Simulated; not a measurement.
# Screening in Zr3N4 (R-3m)

How strongly does Zr3N4 (R-3m) screen? Routes: perturbation theory, a sum over states and the RPA step of G0W0.

Main program and level: unnamed code; linear response on LDA, plane waves, PAW.

## 1. Starting point

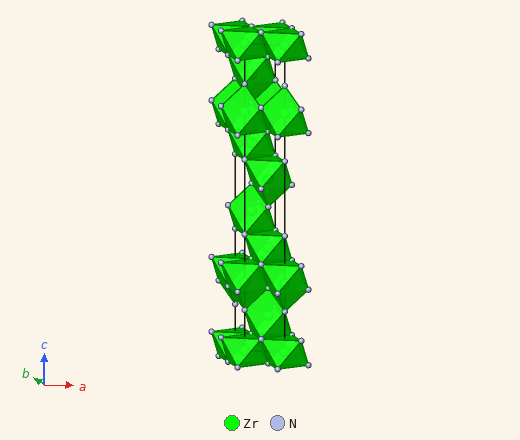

Start, viewed slightly off an axis; zirconium green, nitrogen light blue. This picture shows the conventional cell, with its axes. Some periodic images of atoms are drawn too.

Coordinates:

```cif
data_structure
_symmetry_space_group_name_H-M 'R-3m:H'
_symmetry_Int_Tables_number 166
_cell_length_a 3.4354
_cell_length_b 3.4354
_cell_length_c 25.3521
_cell_angle_alpha 90.000
_cell_angle_beta 90.000
_cell_angle_gamma 120.000
_cell_volume 259.13
loop_
_atom_site_label
_atom_site_type_symbol
_atom_site_symmetry_multiplicity
_atom_site_Wyckoff_symbol
_atom_site_fract_x
_atom_site_fract_y
_atom_site_fract_z
_atom_site_occupancy
Zr1 Zr 6 c 0.00000 0.00000 0.22195 1
Zr2 Zr 3 a 0.00000 0.00000 0.00000 1
N1 N 6 c 0.33333 0.66667 0.28845 1
N2 N 6 c 0.66667 0.33333 0.20127 1
```

The cell and positions are those that the Materials Project relaxed with its own functionals (PBE, PBE+U or r2SCAN), kept fixed.

## 2. Response to a homogeneous field

ε∞ sets how strongly the crystal screens. Perturbation theory gives it with local fields and without a sum over empty bands.

This step: dielectric response by perturbation theory, LDA, plane waves, PAW; PAW set soft_1.

input.yaml reads:

```yaml
crystal:
  lattice:
    - [1.7177219876, 0.9917272519, 8.4506936434]
    - [-1.7177219876, 0.9917272519, 8.4506936434]
    - [0.0, -1.9834545038, 8.4506936434]
  atoms:
    - { symbol: Zr, position: [0.22195289, 0.22195289, 0.22195289] }
    - { symbol: Zr, position: [0.77804711, 0.77804711, 0.77804711] }
    - { symbol: Zr, position: [0.0, 0.0, 0.0] }
    - { symbol: "N", position: [0.62178125, 0.62178125, 0.62178125] }
    - { symbol: "N", position: [0.86793999, 0.86793999, 0.86793999] }
    - { symbol: "N", position: [0.13206001, 0.13206001, 0.13206001] }
    - { symbol: "N", position: [0.37821875, 0.37821875, 0.37821875] }
kpoints:
  mp_grid: { grid: [8, 8, 8] }
hamiltonian:
  xc: lda
  pseudopotentials: { kind: paw, paw: { folder: soft_1 }, xc_functional: pbe }
scf:
  occupations: { method: fixed }
dielectric: {}
```

Command:

```bash
$ dft run input.yaml --threads 4 --pin off --max-ram 138240MiB --backend cuda --events-out ev --progress --plain --runs-dir out --devices 1 --max-vram 26GiB
```

Numbers of over 12 decimals in the logs are rounded to 6 here.

Log:

```text
GPUs: using 1 of 1 available (devices: 1).
Engine: dft, x86_64-unknown-linux-gnu
Pseudopotentials: kind: paw
Pseudopotential: Zr, paw, valence charge 12, recommended cutoff 420 eV (normal), soft_1/Zr.paw
Pseudopotential: N, paw, valence charge 5, recommended cutoff 420 eV (normal), soft_1/N.paw
Functional definition: SPW92
  exchange = slater_x
  correlation = pw_c
device memory: the entry about to start is reckoned to put 8.2 GiB on a device that reports 59.7 GiB free (of which the cap on the GPU budget leaves the run 26.0 GiB)
GPU FFT provider: cuFFT
GPU libraries: cuBLAS 13.8.2, cuFFT 12.4.0, cuSOLVER 12.3.4
Crystal: 7 atoms, lattice volume = 86.375 Å³
Basis set: ecut = 420 eV, 1709 PW (Γ), exchange–correlation on 120×120×120 points (8 copies of the dense FFT grid, shifted against one another)
Bands: 35, of which v1, the nominal top of the filled ones, is band 28 counted from 1 (27 counted from 0)
Symmetry: 12 space group operations
k-points: 150 of 512 (irreducible under 2 space group operations, time reversal used)
Non-local potential: Zr, projectors of the file, l = 0: 3, l = 1: 2, l = 2: 2, l = 3: 1
Non-local potential: N, projectors of the file, l = 0: 2, l = 1: 2, l = 2: 1
PAW form: soft (Blöchl's): semilocal exchange-correlation on the pseudo side does not see the compensation charge
PAW frozen core: Zr, regenerated for the run's functional, and the local potential with it (the file was generated under x = pbe(κ = 0.804, μ = 0.219515), c = pbe(β = 0.066725))
PAW frozen core: N, regenerated for the run's functional, and the local potential with it (the file was generated under x = pbe(κ = 0.804, μ = 0.219515), c = pbe(β = 0.066725))
PAW one-centre angular grid: Zr, 590 points (default); XC on 64 Gauss nodes
PAW one-centre angular grid: N, 110 points (default); XC on 64 Gauss nodes
Initial density: superposition of atomic densities (chi_scale 0.1, normalization cell, long waves kept (reshape's long-wave potential 0.20 eV rms))
Initial wavefunctions: pseudopotential atomic-orbital guess
GPU buffer pool allocated for 216000 grid points (all kernels)
GPU transforms: local potential and band sums: pruned to the plane-wave sphere, on 60×60×60
Functional: x = slater, c = lda
SCF iter   1: F=—  HF=-13741.539464 eV  |F-HF|=—  |Δ(HF+E_count)|=         —  Δρ=8.40e-2  dr2=7.69e0  ethr=3.10e-3  ⟨swp⟩=4.2  Hψ=19256  notcnv=0  defer=553
preconditioner: auto → Resta (q_TF=auto, 2.538 Å⁻¹)  ε∞=3.9  [insulator: Δε(μ)=2.112 eV  Ē_g=16.678 eV  n_scr=30 (ndim 8)  ℏωp=28.3 eV  f_vac=0.000  ε∞_Penn≈3.9]
SCF iter   2: F=—  HF=-13739.864840 eV  |F-HF|=—  |Δ(HF+E_count)|=    1.67e0  Δρ=4.15e-2  dr2=9.37e-1  ethr=3.10e-3  ⟨swp⟩=2.7  Hψ=9791  notcnv=0  defer=586
SCF iter   3: F=—  HF=-13739.690099 eV  |F-HF|=—  |Δ(HF+E_count)|=   1.75e-1  Δρ=1.91e-2  dr2=2.39e-1  ethr=1.67e-3  ⟨swp⟩=2.6  Hψ=8754  notcnv=0  defer=639
SCF iter   4: F=—  HF=-13739.639117 eV  |F-HF|=—  |Δ(HF+E_count)|=   5.10e-2  Δρ=6.12e-3  dr2=3.21e-2  ethr=4.27e-4  ⟨swp⟩=2.0  Hψ=5266  notcnv=0  defer=750
SCF iter   5: F=—  HF=-13739.632660 eV  |F-HF|=—  |Δ(HF+E_count)|=   6.46e-3  Δρ=1.08e-3  dr2=1.16e-3  ethr=5.74e-5  ⟨swp⟩=2.1  Hψ=7070  notcnv=0  defer=750
SCF iter   6: F=—  HF=-13739.632577 eV  |F-HF|=—  |Δ(HF+E_count)|=   8.27e-5  Δρ=3.86e-4  dr2=1.64e-4  ethr=2.07e-6  ⟨swp⟩=2.6  Hψ=8852  notcnv=0  defer=750
SCF iter   7: F=—  HF=-13739.632588 eV  |F-HF|=—  |Δ(HF+E_count)|=   1.05e-5  Δρ=2.59e-4  dr2=7.20e-5  ethr=2.93e-7  ⟨swp⟩=2.0  Hψ=7347  notcnv=0  defer=429
SCF iter   8: F=—  HF=-13739.632556 eV  |F-HF|=—  |Δ(HF+E_count)|=   3.13e-5  Δρ=6.32e-5  dr2=4.24e-6  ethr=1.29e-7  ⟨swp⟩=2.0  Hψ=6383  notcnv=0  defer=303
SCF iter   9: F=—  HF=-13739.632559 eV  |F-HF|=—  |Δ(HF+E_count)|=   2.46e-6  Δρ=1.18e-5  dr2=1.35e-7  ethr=7.57e-9  ⟨swp⟩=2.0  Hψ=6674  notcnv=0  defer=303
SCF iter  10: F=—  HF=-13739.632559 eV  |F-HF|=—  |Δ(HF+E_count)|=   4.25e-9  Δρ=1.05e-6  dr2=9.04e-10  ethr=2.42e-10  ⟨swp⟩=2.0  Hψ=7308  notcnv=0  defer=303
SCF iter  11: F=-13739.632559 eV  HF=-13739.632559 eV  |F-HF|=2.00e-11  |Δ(HF+E_count)|=  8.73e-11  Δρ=2.03e-7  dr2=3.26e-11  ethr=1.00e-12  ⟨swp⟩=9.5  Hψ=19688  notcnv=0
SCF 1 converged in 11 iterations: F = -13739.632559 eV  dr2 = 3.26e-11
  greatest PAW one-centre occupation: 0.994 electrons in one spin orbital (limit 2), on the Zr atom at site 1 (counted from 0), in its partial waves of l = 0
the response reads at least the filled bands of the reference SCF and the lowest empty band at each k-point, and that SCF's band table does not vouch for those bands. The notice of the band table in this run's record says why
device memory: the entry about to start is reckoned to put 1.3 GiB on a device that reports 59.3 GiB free (of which the cap on the GPU budget leaves the run 25.9 GiB)
NSCF: frozen V_eff on 1 k-points
device memory: the entry about to start is reckoned to put 1.3 GiB on a device that reports 59.3 GiB free (of which the cap on the GPU budget leaves the run 25.9 GiB)
NSCF: frozen V_eff on 1 k-points
device memory: the entry about to start is reckoned to put 1.3 GiB on a device that reports 59.3 GiB free (of which the cap on the GPU budget leaves the run 25.9 GiB)
NSCF: frozen V_eff on 1 k-points
device memory: the entry about to start is reckoned to put 1.3 GiB on a device that reports 59.3 GiB free (of which the cap on the GPU budget leaves the run 25.9 GiB)
NSCF: frozen V_eff on 1 k-points
device memory: the entry about to start is reckoned to put 1.3 GiB on a device that reports 59.3 GiB free (of which the cap on the GPU budget leaves the run 25.9 GiB)
NSCF: frozen V_eff on 1 k-points
device memory: the entry about to start is reckoned to put 0.1 GiB (of the 0.2 GiB reckoned in all, the device holds 0.1 GiB already) on a device that reports 59.3 GiB free (of which the cap on the GPU budget leaves the run 25.9 GiB)
device memory: the entry about to start is reckoned to put 3.7 GiB (of the 3.8 GiB reckoned in all, the device holds 0.1 GiB already) on a device that reports 59.3 GiB free (of which the cap on the GPU budget leaves the run 25.8 GiB)
DFPT response loops at Γ: preconditioner auto → Resta (q_TF=auto, 2.538 Å⁻¹)  ε∞=7.6 (no band partly filled); β = 1.00, the filter's whole step (`scf.mixing.beta` (0.50) is not read by the response loops at its default; to damp them type it under 1.00, their step now; it binds the ground state too); Broyden in place of MSR1
── the response to a field inside a basis, on 10×10×10 k-points: an SCF that follows is theirs, and a resumed run solves both again ──
device memory: the entry about to start is reckoned to put 0.7 GiB on a device that reports 65.8 GiB free (of which the cap on the GPU budget leaves the run 25.9 GiB)
GPU FFT provider: cuFFT
GPU libraries: cuBLAS 13.8.2, cuFFT 12.4.0, cuSOLVER 12.3.4
Bands: 29, of which v1, the nominal top of the filled ones, is band 28 counted from 1 (27 counted from 0)
k-points: 110 of 1000
Initial density: handed on by an earlier stage of this run
Initial wavefunctions: pseudopotential atomic-orbital guess (no wavefunctions were taken with the density)
GPU buffer pool allocated for 216000 grid points (all kernels)
GPU transforms: band sums: pruned to the plane-wave sphere, on 60×60×60
Eigensolver: Dense (110 Hₖ)
SCF iter   1: F=—  HF=-13739.612309 eV  |F-HF|=—  |Δ(HF+E_count)|=         —  Δρ=2.03e-4  dr2=7.22e-6  ethr=1.00e-1
preconditioner: auto → Resta (q_TF=auto, 2.538 Å⁻¹)  ε∞=4.6  [insulator: Δε(μ)=1.048 eV  Ē_g=14.826 eV  n_scr=30 (ndim 8)  ℏωp=28.3 eV  f_vac=0.000  ε∞_Penn≈4.6]
SCF iter   2: F=—  HF=-13739.612309 eV  |F-HF|=—  |Δ(HF+E_count)|=   2.04e-7  Δρ=9.92e-5  dr2=2.35e-6  ethr=1.29e-8
SCF iter   3: F=—  HF=-13739.612309 eV  |F-HF|=—  |Δ(HF+E_count)|=   1.26e-7  Δρ=3.69e-5  dr2=5.02e-7  ethr=4.20e-9
SCF iter   4: F=-13739.612309 eV  HF=-13739.612309 eV  |F-HF|=2.13e-9  |Δ(HF+E_count)|=   7.01e-8  Δρ=3.66e-6  dr2=8.76e-9  ethr=8.97e-10
SCF 1 converged in 4 iterations: F = -13739.612309 eV  dr2 = 8.76e-9
  greatest PAW one-centre occupation: 0.994 electrons in one spin orbital (limit 2), on the Zr atom at site 0 (counted from 0), in its partial waves of l = 0
device memory: the entry about to start is reckoned to put 0.1 GiB (of the 0.3 GiB reckoned in all, the device holds 0.2 GiB already) on a device that reports 63.3 GiB free (of which the cap on the GPU budget leaves the run 25.7 GiB)
device memory: the entry about to start is reckoned to put 6.1 GiB on a device that reports 60.9 GiB free (of which the cap on the GPU budget leaves the run 25.4 GiB)
DFPT response loops at Γ: mixed as the last ones told, above
SCF converged after 11 iterations
Free energy (F): -13739.632559 eV
Harris-Foulkes:  -13739.632559 eV  (|F-HF|=2.00e-11)
Internal energy: -13739.632559 eV  (E = F + TS)
E sigma→0 (E₀):  -13739.632559 eV
Fermi energy:    13.958577 eV
--- Per-component energies (eV) ---
  E_band       = -177.329006
  E_kinetic    = 1461.905100
  E_local      = -2231.289599  (includes V_loc(G=0)·N_el)
  E_nonlocal   = 375.778285
  E_hartree    = 720.458080
  E_xc         = -699.170979
  E_vxc        = -851.231574  (∫ρ·V_xc dr)
  E_paw        = -9049.062291  (= ΣΔE_a)
  E_vpaw       = -373.410757  (= ΣTr[D̂ρ^β])
  E_aug_tail   = 0.003404  (compensation charges beyond the density's cutoff)
  E_ewald      = -4319.685935
  E_core_change = 1.431377  (= ΣΔE_core)
  E_smearing   = -0.000000  (= −TS)
  E_closure    = -0.000000  (closes the sum)
  Σ components = -13739.632559   (vs F -13739.632559, Δ=0.00e0)
--- Band table (eV; the first three rows and the last of 150) ---
  k-point 0: bands = [... 24 lower, 11.3016, 12.8157, 12.8157, 13.9586, 15.0587, 15.0587, 15.6979, 16.9021, ... 3 higher]
  k-point 1: bands = [... 24 lower, 11.8995, 12.0297, 12.4678, 13.5341, 15.2989, 15.6158, 15.9934, 16.5922, ... 3 higher]
  k-point 2: bands = [... 24 lower, 11.2617, 12.0973, 12.4555, 12.8974, 15.1484, 16.1997, 16.6653, 16.8030, ... 3 higher]
  k-point 149: bands = [... 24 lower, 12.3795, 12.8814, 12.8814, 13.2462, 15.3031, 15.3031, 15.9316, 16.2917, ... 3 higher]
--- Dielectric response (ions clamped): 3 representative field directions + reference, inside a basis on a mesh of 1000 k-points (Σ response iterations 18) ---
  ε∞ (high-frequency dielectric tensor):
       11.720463     0.000000    -0.000000
        0.000000    11.720463    -0.000000
       -0.000000    -0.000000     9.767751
  Born effective charges Z* (e; rows j = field, columns β = displacement):
    site 0:
         5.49789    0.00000   -0.00000
         0.00000    5.49789   -0.00000
        -0.00000   -0.00000    4.15975
    site 1:
         5.49789    0.00000   -0.00000
         0.00000    5.49789   -0.00000
        -0.00000   -0.00000    4.15975
    site 2:
         6.55577    0.00000   -0.00000
         0.00000    6.55577   -0.00000
        -0.00000   -0.00000    4.92729
    site 3:
        -4.40377   -0.00000    0.00000
        -0.00000   -4.40377    0.00000
        -0.00000   -0.00000   -3.54628
    site 4:
        -4.37201    0.00000    0.00000
         0.00000   -4.37201    0.00000
         0.00000    0.00000   -3.07711
    site 5:
        -4.37201    0.00000    0.00000
         0.00000   -4.37201    0.00000
         0.00000    0.00000   -3.07711
    site 6:
        -4.40377   -0.00000    0.00000
        -0.00000   -4.40377    0.00000
        -0.00000   -0.00000   -3.54628
  Z* charge neutrality: 4.097e-3 e pre-enforcement
  solved inside a basis spanned on kpoints, on 10×10×10 k-points, its susceptibility summed on 12×12×12: ε∞ is read to err by 4.8e-2, Z* by 3.5e-2 e (field_mesh: kpoints solves on kpoints); Z* is corrected for what the basis lacks
```

Elapsed: 68 s, on 1 × NVIDIA H100 80GB HBM3 (shared by 3 runs) with 4 threads of AMD EPYC 7R13 (Zen 3), shared host; peak memory 2.8 GiB.

In the SCF lines HF is the Harris–Foulkes energy and dr2 the Hartree energy of the density residual, in eV; the loop may stop once dr2 is under the threshold and the program's other checks hold. Hψ counts applications of the Hamiltonian.

Numbers from this step:

```
stated error of ε∞ : 0.048
```

One over ε∞ averages 0.09, well under the quarter of exact exchange in PBE0, which by this rule of thumb may open the gap too far.

High-frequency dielectric tensor:

```
11.72  0.00  0.00
 0.00 11.72  0.00
 0.00  0.00  9.77
```

Born effective charge (e), principal values of the symmetric part by kind of site:

| atom | atoms with these values | low | middle | high | mean |
| --- | --- | --- | --- | --- | --- |
| Zr1 | 2 | 4.16 | 5.50 | 5.50 | 5.05 |
| Zr3 | 1 | 4.93 | 6.56 | 6.56 | 6.01 |
| N4 | 2 | -4.40 | -4.40 | -3.55 | -4.12 |
| N5 | 2 | -4.37 | -4.37 | -3.08 | -3.94 |

In full for Zr3:

```
6.56 0.00 0.00
0.00 6.56 0.00
0.00 0.00 4.93
```

## 3. Independent-particle spectrum

The independent-particle spectrum shows where the oscillator strength lies, before excitons and local fields.

This step: independent-particle optics on LDA, plane waves, PAW; PAW set soft_1.

input.yaml, as its differences from that of step 2:

```diff
@@ -20,2 +20,4 @@
   occupations: { method: fixed }
-dielectric: {}
+  n_extra_bands: 59
+output:
+  optics: { e_range: [0, 25], de: 0.1, sigma: 0.2 }
```

Log:

```text
basis.fft_grid_basis auto: the FFT boxes are laid along the combinations [[1, 0, -1], [0, 1, -1], [0, 0, 1]] of the cell's own vectors, 3.435, 3.435 and 8.680 Å long. The dense box has 24×24×60 points. Along the cell's own vectors, as sized, it would have 60×60×60, 6.25 times as many. Of the 12 symmetry operations that the crystal satisfies within crystal.symmetry.tolerance (time reversal apart; of a slab, those that [...]
[...]
GPUs: using 1 of 1 available (devices: 1).
[...]
GPU FFT provider: cuFFT
GPU libraries: cuBLAS 13.8.2, cuFFT 12.4.0, cuSOLVER 12.3.4
Crystal: 7 atoms, lattice volume = 86.375 Å³
Basis set: ecut = 420 eV, 1709 PW (Γ), FFT grids on a1−a3, a2−a3, a3
Bands: 87, of which v1, the nominal top of the filled ones, is band 28 counted from 1 (27 counted from 0)
Symmetry: 12 space group operations
[...]
k-points: 65 of 512
[...]
GPU buffer pool allocated for 34560 grid points (all kernels)
[...]
SCF iter   1: F=—  HF=-13741.539893 eV  |F-HF|=—  |Δ(HF+E_count)|=         —  Δρ=8.40e-2  dr2=7.69e0  ethr=3.10e-3  ⟨swp⟩=4.0  Hψ=19046  notcnv=0  defer=3508
[...]
SCF iter  12: F=-13739.632556 eV  HF=-13739.632556 eV  |F-HF|=3.64e-12  |Δ(HF+E_count)|=  7.28e-12  Δρ=4.60e-8  dr2=2.69e-12  ethr=1.00e-12  ⟨swp⟩=12.1  Hψ=38085  notcnv=0
SCF 1 converged in 12 iterations: F = -13739.632556 eV  dr2 = 2.69e-12
[...]
Optics k sum: 0 of 65 k-points
Optics k sum: 4 of 65 k-points
[...]
Optics k sum: 65 of 65 k-points
[...]
SCF converged after 12 iterations
Free energy (F): -13739.632556 eV
[...]
Internal energy: -13739.632556 eV  (E = F + TS)
E sigma→0 (E₀):  -13739.632556 eV
Fermi energy:    13.958578 eV
[...]
--- Band table (eV; the first three rows and the last of 65) ---
  k-point 0: bands = [... 24 lower, 11.3016, 12.8157, 12.8157, 13.9586, 15.0587, 15.0587, 15.6979, 16.9021, ... 55 higher]
  k-point 1: bands = [... 24 lower, 11.8995, 12.0297, 12.4678, 13.5341, 15.2989, 15.6158, 15.9934, 16.5922, ... 55 higher]
  k-point 2: bands = [... 24 lower, 11.2617, 12.0973, 12.4555, 12.8974, 15.1484, 16.1997, 16.6653, 16.8030, ... 55 higher]
  k-point 64: bands = [... 24 lower, 12.3795, 12.8814, 12.8814, 13.2462, 15.3031, 15.3031, 15.9316, 16.2917, ... 55 higher]
```

Elapsed: 34 s, on 1 × NVIDIA H100 80GB HBM3 (shared by 3 runs) with 4 threads; peak memory 2.3 GiB.

Numbers from this step:

| Property | Result |
| --- | --- |
| ε∞ without local fields (xx, yy, zz) | 12.17, 12.17, 10.16 |
| electrons in the f-sum (xx, yy, zz) | 45.50, 45.50, 45.37 |
| bands in the explicit sum (the static value is completed to all bands) | 87 |

The sum gives ε∞ = 12.17 and 10.16 without local fields.

The ε₂ has structure finer than the step of the table below, so its rows give means over 2 eV, whole bins alone (the curve runs from 0 to 25 eV). Peaks (eV: height): xx=yy 4.1: 15.6; zz 2.8: 9.78, 4.0: 10.1, 5.8: 11.5, 15.6: 2.46.

Independent particles, no local fields, Gaussian width 0.2 eV. Table of ε₂ by photon energy; means over each step:

```
photon energy (eV)  xx=yy     zz
                 2   3.61   3.39
                 4   12.9   8.51
                 6   10.4   10.2
                 8   9.19   7.04
                10   3.06   3.05
                12   1.59   1.23
                14   1.41   1.13
                16   1.59   2.27
                18  0.998   1.53
                20   1.03   1.10
                22  0.681  0.739
                24  0.571  0.590
```

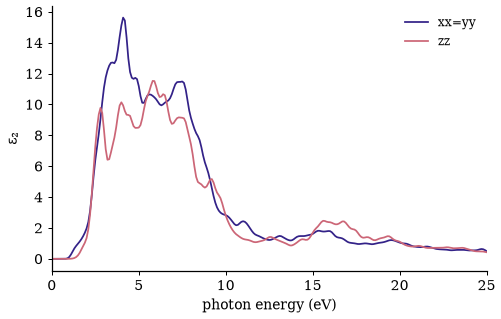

ε₂, plotted against photon energy.

(Continued in part 2 of 2.)

[Paths, hosts, dates, memory and timing lines, banners, echoed tables and standing remarks are left out of the program output.]

[Logs are printed without paths, hosts, clocks, repeated set-up lines and the standing remarks that a program may print on its own settings, such as how far it seeks lower states.]

[Runs of the session that timed out or met a known fault of the program may be left out.]

[Cells called generated may have been cut or substituted from an entry of the Crystallography Open Database or the Materials Project.]

[Hosts, paths, dates, database ids (printed as entryN), source tags and the programs' standing remarks are cut or masked in the printed files.]
